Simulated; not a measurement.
# How the lattice of Si takes up heat

Si (space group I4₁/amd, No. 141); a = 4.759 Å and c = 2.618 Å. The phonons behind the curve were computed with LDA from force constants that density-functional perturbation theory gave on 4 × 4 × 4 wavevectors (a plane-wave cutoff of 420 eV and 16 × 16 × 16 k-points), at the computed lattice constants.

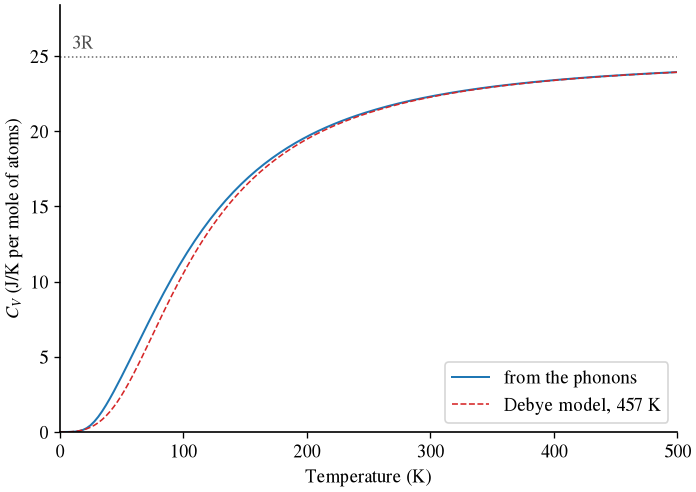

At 300 K the heat capacity is 22.3 J/K per mole of atoms, 89 % of the classical 3R = 24.9. Half of 3R is reached at 107 K and 90 % at 309 K. The highest phonon frequency is 369 cm⁻¹, which corresponds to 531 K: far below that temperature the stiffest modes are hardly excited. The dashed line is a Debye model with 457 K, taken from the second moment of the spectrum. It departs most near 66 K, where it is 1.4 J/K lower than the sum over the computed modes. The calculation is harmonic and at constant volume, so a measured heat capacity at constant pressure lies somewhat higher at high temperature.

Si normally takes another structure (Fd3̄m).

Cost of the run (DFPT phonons, LDA, Si, 2 atoms, k-mesh 16×16×16, cutoff 420 eV, q-mesh 4×4×4): 4.4 min of wall time on 4 threads of Arm Neoverse V1, shared host.
